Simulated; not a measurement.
# LaIn$_{3}$: phonon calculation

LaIn$_{3}$ (4 atoms in the cell), computed with DFT, PBEsol, all-electron LAPW, scalar-relativistic; harmonic phonons by finite displacements, no spin polarisation.

The structure derives from a Materials Project entry. It belongs to a series of runs on one base structure; here: volume scaled by 1.015.

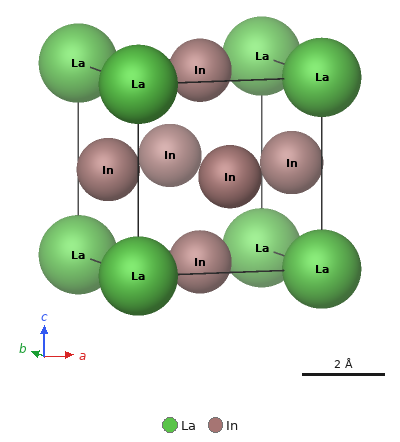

*The input geometry (spheres-only view of the cell of the calculation, seen slightly off an axis).*

The input
```yaml
crystal:
  lattice:
    - [4.72953408177, 0.0, 0.0]
    - [0.0, 4.72953408177, 0.0]
    - [0.0, 0.0, 4.72953408177]
  atoms:
    - { symbol: La, position: [0.0, 0.0, 0.0] }
    - { symbol: In, position: [0.5, 0.0, 0.5] }
    - { symbol: In, position: [0.0, 0.5, 0.5] }
    - { symbol: In, position: [0.5, 0.5, 0.0] }
kpoints:
  mp_grid: { grid: [8, 8, 8] }
scf:
  occupations: { method: fermi_dirac, width: 0.08 }
hamiltonian:
  xc: pbesol
  pseudopotentials: { kind: all_electron, lapw: { basis_error: 0.001 } }
phonons:
  supercell: [1, 1, 1]
```

Machine: 1 thread of Arm Neoverse V1, 24 GiB of memory available, shared host.

Command:
```bash
dft run input.yaml --threads 1 --pin off --max-ram 3072MiB --backend cpu --events-out ev --progress --plain --runs-dir out
```

Log
```
LAPW: plane waves up to 6.874 Å⁻¹, error target 1.0e-3 eV per atom; small_component_spin mean_spin; In in spheres of 1.622 Å, 21 of its electrons in bands, Dirac shells []; La in spheres of 1.622 Å, 29 of its electrons in bands, Dirac shells [] (how accurate: hamiltonian.pseudopotentials.lapw.basis_error, Limitations)
Engine: dft, aarch64-unknown-linux-gnu
Pseudopotentials: kind: all_electron
Pseudopotential: La, LAPW, valence charge 29, lapw/all_electron/scalar/gaussian/La, Koelling and Harmon's equation, gaussian nucleus
Pseudopotential: In, LAPW, valence charge 21, lapw/all_electron/scalar/gaussian/In, Koelling and Harmon's equation, gaussian nucleus
Functional definition: PBEsol
  exchange = pbesol_x
  correlation = pbesol_c
Crystal: 4 atoms, lattice volume = 105.793 Å³
Basis set: ecut = 180.01578901892344 eV, 587 PW (Γ), exchange–correlation at level 2
Bands: 56, of which v1, the nominal top of the filled ones, is band 46 counted from 1 (45 counted from 0)
Symmetry: 48 space group operations
k-points: 35 of 512
Non-local potential: La, projectors of the file, none
Non-local potential: In, projectors of the file, none
Initial density: superposition of atomic densities (chi_scale 0.1, normalization cell, long waves kept (reshape's long-wave potential 0.00 eV rms))
Initial wavefunctions: plane waves of lowest kinetic energy (no species holds an atomic orbital)
Functional: x = pbesol(κ = 0.804, μ = 0.12345679012345678), c = pbesol(β = 0.046)
iter 1 solved again at ethr=1.29e-3 eV; its pass at ethr=1.00e-1 eV (dr2=1.19e0 eV) is discarded
SCF iter   1: F=—  HF=-710942.831360 eV  |F-HF|=—  |Δ(HF+E_count)|=         —  Δρ=1.66e-2  dr2=1.19e0  ethr=1.29e-3  ⟨swp⟩=2.0  Hψ=12431  notcnv=0
preconditioner: auto → Kerker (q_TF=auto, 2.666 Å⁻¹)  [metal: Δε(μ)=0.089 eV  Ē_g=12.627 eV  σ=0.080 eV  W_gap=0.27  n_scr=32 (ndim 8)  ℏωp=25.0 eV  f_vac=0.000  D(μ)=2.07/eV (n_scr^D=18)]
SCF iter   2: F=—  HF=-710942.311060 eV  |F-HF|=—  |Δ(HF+E_count)|=   5.20e-1  Δρ=7.89e-3  dr2=2.47e-1  ethr=1.29e-3  ⟨swp⟩=2.1  Hψ=6267  notcnv=0
SCF iter   3: F=—  HF=-710942.250372 eV  |F-HF|=—  |Δ(HF+E_count)|=   6.07e-2  Δρ=6.10e-3  dr2=1.64e-1  ethr=2.68e-4  ⟨swp⟩=2.0  Hψ=5946  notcnv=0
SCF iter   4: F=—  HF=-710942.207257 eV  |F-HF|=—  |Δ(HF+E_count)|=         —  Δρ=2.50e-3  dr2=2.58e-2  ethr=1.78e-4  ⟨swp⟩=2.2  Hψ=5832  notcnv=0
the basis was enlarged: its passes take 124.2 KiB over the memory plan, 1 of 1 planned eigensolver slots
iter 5 solved again at ethr=8.51e-7 eV; its pass at ethr=2.80e-5 eV (dr2=7.83e-4 eV) is discarded
SCF iter   5: F=—  HF=-710942.200436 eV  |F-HF|=—  |Δ(HF+E_count)|=   6.82e-3  Δρ=5.20e-4  dr2=7.83e-4  ethr=8.51e-7  ⟨swp⟩=2.0  Hψ=10025  notcnv=0
SCF iter   6: F=—  HF=-710942.200232 eV  |F-HF|=—  |Δ(HF+E_count)|=   2.04e-4  Δρ=2.24e-4  dr2=6.54e-5  ethr=8.51e-7  ⟨swp⟩=2.3  Hψ=5951  notcnv=0
SCF iter   7: F=—  HF=-710942.200193 eV  |F-HF|=—  |Δ(HF+E_count)|=   3.90e-5  Δρ=1.35e-4  dr2=2.02e-5  ethr=7.10e-8  ⟨swp⟩=2.3  Hψ=5950  notcnv=0
SCF iter   8: F=—  HF=-710942.200202 eV  |F-HF|=—  |Δ(HF+E_count)|=   8.39e-6  Δρ=3.75e-5  dr2=2.63e-6  ethr=2.19e-8  ⟨swp⟩=2.9  Hψ=6005  notcnv=0
SCF iter   9: F=—  HF=-710942.200202 eV  |F-HF|=—  |Δ(HF+E_count)|=   5.32e-7  Δρ=1.55e-5  dr2=7.21e-7  ethr=2.86e-9  ⟨swp⟩=2.5  Hψ=5963  notcnv=0
SCF iter  10: F=—  HF=-710942.200202 eV  |F-HF|=—  |Δ(HF+E_count)|=   3.10e-7  Δρ=4.52e-6  dr2=4.05e-8  ethr=7.83e-10  ⟨swp⟩=2.0  Hψ=5940  notcnv=0
SCF iter  11: F=—  HF=-710942.200202 eV  |F-HF|=—  |Δ(HF+E_count)|=   4.89e-9  Δρ=2.45e-6  dr2=1.34e-8  ethr=4.41e-11  ⟨swp⟩=2.0  Hψ=5940  notcnv=0
SCF iter  12: F=—  HF=-710942.200202 eV  |F-HF|=—  |Δ(HF+E_count)|=   1.16e-9  Δρ=7.10e-7  dr2=1.87e-9  ethr=1.45e-11  ⟨swp⟩=2.1  Hψ=5943  notcnv=0
SCF iter  13: F=-710942.200202 eV  HF=-710942.200202 eV  |F-HF|=5.82e-10  |Δ(HF+E_count)|=   1.40e-9  Δρ=2.56e-7  dr2=7.72e-11  ethr=9.27e-12 (applied; sched 2.03e-12)  ⟨swp⟩=2.0  Hψ=5940  notcnv=0
SCF 1 converged in 13 iterations: F = -710942.200202 eV  dr2 = 7.72e-11
Symmetry: 6 space group operations
k-points: 65 of 512 (time reversal used)
Initial density: handed on by an earlier stage of this run
Initial wavefunctions: plane waves of lowest kinetic energy (no species holds an atomic orbital; no wavefunctions were taken with the density)
iter 1 solved again at ethr=2.69e-7 eV; its pass at ethr=1.00e-1 eV (dr2=2.48e-4 eV) is discarded
SCF iter   1: F=—  HF=-710942.199984 eV  |F-HF|=—  |Δ(HF+E_count)|=         —  Δρ=2.37e-4  dr2=2.45e-4  ethr=2.69e-7  ⟨swp⟩=4.3  Hψ=28895  notcnv=0
preconditioner: auto → Kerker (q_TF=auto, 2.666 Å⁻¹)  [metal: Δε(μ)=0.079 eV  Ē_g=13.769 eV  σ=0.080 eV  W_gap=0.24  n_scr=32 (ndim 8)  ℏωp=25.0 eV  f_vac=0.000  D(μ)=1.70/eV (n_scr^D=6)]
SCF iter   2: F=—  HF=-710942.199934 eV  |F-HF|=—  |Δ(HF+E_count)|=   5.02e-5  Δρ=1.44e-4  dr2=9.78e-5  ethr=2.67e-7  ⟨swp⟩=2.0  Hψ=11035  notcnv=0
SCF iter   3: F=—  HF=-710942.199913 eV  |F-HF|=—  |Δ(HF+E_count)|=   2.08e-5  Δρ=7.36e-5  dr2=2.68e-5  ethr=1.06e-7  ⟨swp⟩=2.0  Hψ=11035  notcnv=0
iter 4 solved again at ethr=1.34e-10 eV; its pass at ethr=2.92e-8 eV (dr2=1.23e-7 eV) is discarded
SCF iter   4: F=—  HF=-710942.199906 eV  |F-HF|=—  |Δ(HF+E_count)|=   6.63e-6  Δρ=1.18e-5  dr2=1.23e-7  ethr=1.34e-10  ⟨swp⟩=3.0  Hψ=18778  notcnv=0
SCF iter   5: F=—  HF=-710942.199906 eV  |F-HF|=—  |Δ(HF+E_count)|=   4.13e-7  Δρ=4.36e-6  dr2=2.36e-8  ethr=1.34e-10  ⟨swp⟩=2.5  Hψ=11072  notcnv=0
SCF iter   6: F=—  HF=-710942.199906 eV  |F-HF|=—  |Δ(HF+E_count)|=   1.44e-8  Δρ=2.78e-6  dr2=9.10e-9  ethr=2.56e-11  ⟨swp⟩=2.0  Hψ=11036  notcnv=0
SCF iter   7: F=—  HF=-710942.199906 eV  |F-HF|=—  |Δ(HF+E_count)|=   1.05e-9  Δρ=1.05e-6  dr2=1.91e-9  ethr=9.89e-12  ⟨swp⟩=2.0  Hψ=11035  notcnv=0
SCF iter   8: F=-710942.199906 eV  HF=-710942.199906 eV  |F-HF|=2.33e-10  |Δ(HF+E_count)|=  1.16e-10  Δρ=3.14e-7  dr2=2.08e-10  ethr=9.27e-12 (applied; sched 2.08e-12)  ⟨swp⟩=2.0  Hψ=11035  notcnv=0
SCF 2 converged in 8 iterations: F = -710942.199906 eV  dr2 = 2.08e-10
Symmetry: 2 space group operations
k-points: 150 of 512 (time reversal used)
iter 1 solved again at ethr=1.80e-7 eV; its pass at ethr=1.00e-1 eV (dr2=1.65e-4 eV) is discarded
SCF iter   1: F=—  HF=-710942.200102 eV  |F-HF|=—  |Δ(HF+E_count)|=         —  Δρ=1.97e-4  dr2=1.63e-4  ethr=1.80e-7  ⟨swp⟩=4.4  Hψ=68595  notcnv=0
SCF iter   2: F=—  HF=-710942.200070 eV  |F-HF|=—  |Δ(HF+E_count)|=   3.20e-5  Δρ=1.28e-4  dr2=6.97e-5  ethr=1.77e-7  ⟨swp⟩=2.0  Hψ=25461  notcnv=0
SCF iter   3: F=—  HF=-710942.200055 eV  |F-HF|=—  |Δ(HF+E_count)|=   1.58e-5  Δρ=6.44e-5  dr2=1.83e-5  ethr=7.57e-8  ⟨swp⟩=2.0  Hψ=25461  notcnv=0
iter 4 solved again at ethr=5.69e-11 eV; its pass at ethr=1.98e-8 eV (dr2=5.24e-8 eV) is discarded
SCF iter   4: F=—  HF=-710942.200050 eV  |F-HF|=—  |Δ(HF+E_count)|=   4.83e-6  Δρ=7.91e-6  dr2=5.17e-8  ethr=5.69e-11  ⟨swp⟩=3.0  Hψ=43580  notcnv=0
SCF iter   5: F=—  HF=-710942.200049 eV  |F-HF|=—  |Δ(HF+E_count)|=   2.64e-7  Δρ=2.96e-6  dr2=1.12e-8  ethr=5.62e-11  ⟨swp⟩=2.1  Hψ=25475  notcnv=0
SCF iter   6: F=—  HF=-710942.200049 eV  |F-HF|=—  |Δ(HF+E_count)|=   2.21e-9  Δρ=1.82e-6  dr2=4.94e-9  ethr=1.21e-11  ⟨swp⟩=2.0  Hψ=25461  notcnv=0
SCF iter   7: F=—  HF=-710942.200049 eV  |F-HF|=—  |Δ(HF+E_count)|=   1.51e-9  Δρ=8.86e-7  dr2=1.49e-9  ethr=9.27e-12 (applied; sched 5.37e-12)  ⟨swp⟩=2.0  Hψ=25461  notcnv=0
SCF iter   8: F=-710942.200049 eV  HF=-710942.200049 eV  |F-HF|=3.49e-10  |Δ(HF+E_count)|=  1.16e-10  Δρ=2.99e-7  dr2=2.09e-10  ethr=9.27e-12 (applied; sched 1.62e-12)  ⟨swp⟩=2.0  Hψ=25461  notcnv=0
SCF 3 converged in 8 iterations: F = -710942.200049 eV  dr2 = 2.09e-10
SCF converged after 13 iterations
Free energy (F): -710942.200202 eV
Harris-Foulkes:  -710942.200202 eV  (|F-HF|=5.82e-10)
Internal energy: -710942.163332 eV  (E = F + TS)
E sigma→0 (E₀):  -710942.181767 eV
Entropy (-TS):   -0.036870 eV (-9.218 meV/atom)
Fermi energy:    14.823057 eV
--- Per-component energies (eV) ---
  E_band       = -3919.632164
  E_kinetic    = 750407.944830
  E_xc         = -18300.863653
  E_electrostatic = -1443049.244509  (all electrons and nuclei)
  E_smearing   = -0.036870  (= −TS)
  E_closure    = 0.000000  (closes the sum)
  E_atoms      = -710925.879134  (free atoms, spherical and without spin; not in F)
  Σ components = -710942.200202   (vs F -710942.200202, Δ=0.00e0)
  Basis errors (estimates in eV, not in F): energy 1.9e-4 per atom: plane waves 1.7e-4 (9.1e-5 summed), levels above the bands 2.0e-18, relativity 1.3e-8, radial functions 1.8e-5, core shells 1.4e-9; eigenvalues (radial functions only) 6.7e-7; not estimated: angular momenta, meshes, grids; target (lapw.basis_error) 1.0e-3; muffin-tin radii In 1.622 Å, La 1.622 Å
--- Forces (eV/Å), atoms counted from 1 ---
  atom   1  La     0.00000000     0.00000000     0.00000000
  atom   2  In     0.00000000     0.00000000     0.00000000
  atom   3  In     0.00000000     0.00000000     0.00000000
  atom   4  In    -0.00000000    -0.00000000     0.00000000
  max |Σ_I F_I| component: 8.72e-31 eV/Å
--- Band table (eV; the first three rows and the last of 35) ---
  k-point 0: bands = ["-244.1220", "-177.8056", "-177.8056", "-177.8056", "-100.2227", "-100.2223", "-100.2223", "-81.9469", "-81.9469", "-81.9430", "-81.9430", "-81.9430", "-58.7605", "-58.7605", "-58.7605", "-58.7310", "-58.7310", "-58.7310", "-58.7307", "-58.7307", "-58.7307", "-17.6161", "-1.3747", "-1.3747", "-1.3747", "0.3356", "0.3356", "0.3356", "0.3491", "0.4899", "0.4899", "0.5979", "0.5979", "0.5979", "0.6900", "0.6900", "0.8163", "0.8424", "0.8424", "0.8424", "6.2715", "11.8366", "11.8366", "13.7903", "13.7903", "13.7903", "16.4351", "16.4351", "16.4351", "17.0064", "17.1188", "17.1188", "17.1188", "17.2700", "17.2700", "17.2700"]
  k-point 1: bands = ["-244.1220", "-177.8056", "-177.8056", "-177.8056", "-100.2227", "-100.2223", "-100.2223", "-81.9469", "-81.9469", "-81.9430", "-81.9430", "-81.9430", "-58.7605", "-58.7605", "-58.7605", "-58.7310", "-58.7310", "-58.7310", "-58.7307", "-58.7307", "-58.7307", "-17.6153", "-1.4098", "-1.3855", "-1.3855", "0.3397", "0.3571", "0.3571", "0.3671", "0.4985", "0.5020", "0.5938", "0.6116", "0.6116", "0.6826", "0.6903", "0.8071", "0.8230", "0.8230", "0.8424", "6.4092", "11.3288", "11.9254", "13.7580", "13.7580", "14.1472", "16.1109", "16.2358", "16.2358", "17.0005", "17.0927", "17.0927", "17.1330", "17.2512", "17.4257", "17.4257"]
  k-point 2: bands = ["-244.1220", "-177.8056", "-177.8056", "-177.8056", "-100.2227", "-100.2224", "-100.2223", "-81.9469", "-81.9469", "-81.9430", "-81.9430", "-81.9430", "-58.7605", "-58.7605", "-58.7604", "-58.7311", "-58.7310", "-58.7310", "-58.7308", "-58.7308", "-58.7307", "-17.6134", "-1.4910", "-1.4107", "-1.4107", "0.3502", "0.4140", "0.4154", "0.4154", "0.5189", "0.5350", "0.5835", "0.6451", "0.6451", "0.6593", "0.6906", "0.7682", "0.7682", "0.7812", "0.8424", "6.8070", "10.3328", "12.1909", "13.6477", "13.6477", "14.8793", "15.2532", "16.0392", "16.0392", "16.9900", "17.0867", "17.0867", "17.1639", "17.2176", "17.5187", "17.6069"]
  k-point 34: bands = ["-244.1220", "-177.8056", "-177.8056", "-177.8056", "-100.2224", "-100.2224", "-100.2224", "-81.9469", "-81.9469", "-81.9430", "-81.9430", "-81.9430", "-58.7643", "-58.7583", "-58.7583", "-58.7330", "-58.7330", "-58.7330", "-58.7290", "-58.7290", "-58.7290", "-17.6035", "-1.4719", "-1.4719", "-1.4719", "0.4443", "0.4443", "0.4443", "0.4446", "0.4972", "0.4972", "0.4972", "0.6363", "0.6363", "0.6363", "0.6422", "0.6422", "0.8139", "0.8139", "0.8139", "9.9045", "9.9045", "9.9045", "11.4843", "13.5529", "13.5529", "13.5529", "16.9375", "16.9375", "16.9375", "17.0087", "17.0087", "17.0087", "17.1453", "18.2950", "18.2950"]
--- Phonons: 2 displaced members + reference (amplitude 0.01 Å, Σ member SCF iterations 16) ---
  symmetry images taken by strict's conditions (phonons.symmetry_images: auto; settled by no image being taken that strict refuses)
  ASR residual: 2.678e-4 → 0.000e0 eV/Å²; symmetrization residual: 7.803e-5 eV/Å²
  largest component of a force at the reference: 7.9e-31 eV/Å
  ASR residual per site (eV/Å²): 2.68e-4 2.17e-4 2.17e-4 2.17e-4
  Γ frequencies (cm⁻¹): 0.00 0.00 0.00 72.85 72.85 72.85 89.42 89.42 89.42 141.28 141.28 141.28
  density of states and harmonic sums: on the 13×13×13 q-mesh, interpolated from the force constants of a 1×1×1 supercell (no non-analytic term)
  largest difference from the sums on the solved wave vectors: F 6.54e-1 eV, S 9.13e-4 and C_V 2.58e-4 eV/K
  zero-point energy: 0.065468 eV/cell   skipped modes (ω ≤ 0): 3   left out of the sums: 1.14e-4 of the cell's modes: C_V's classical limit lies that fraction below 3 k_B per atom; for a crystal, a wire or a layer, F and S can be off by more, and a phonons.interpolated_qmesh denser along its periods is the remedy for the sampling
```

Summary

```json
{"quantity": "outcome", "value": "converged"}
{"quantity": "space group (tolerance 0.01 Å)", "value": "Pm-3m (221)"}
{"quantity": "electrons in bands (core shells apart)", "value": "92"}
{"quantity": "free energy", "value": "−710942.2002 eV"}
{"quantity": "Fermi energy", "value": "14.823 eV"}
{"quantity": "largest force (length of the vector)", "value": "under 0.001 eV/Å"}
{"quantity": "wall time", "value": "8.2 min"}
{"quantity": "peak memory", "value": "1.1 GiB"}
```
